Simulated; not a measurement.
# Band structure of Sn

Sn, cubic, space group Fd3̄m (No. 227); a = 6.467 Å. The bands below were computed with r²SCAN and spin–orbit coupling (a plane-wave cutoff of 500 eV and 12 × 12 × 12 k-points). Dots are the computed points. Zero is the Fermi level.

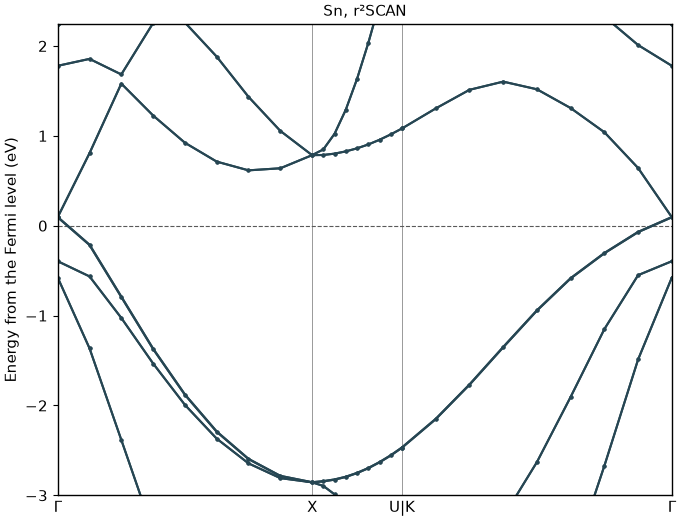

One band crosses the Fermi level on these lines, each for both spins, so there is no gap. It runs from −2.85 eV at X to 0.10 eV at Γ.

Cost of the run (SCF and bands, r2SCAN, spin-orbit, Sn, 2 atoms, k-mesh 12×12×12, cutoff 500 eV): 15 s of wall time on 4 threads of AMD EPYC 9B14 (Zen 4), shared host.
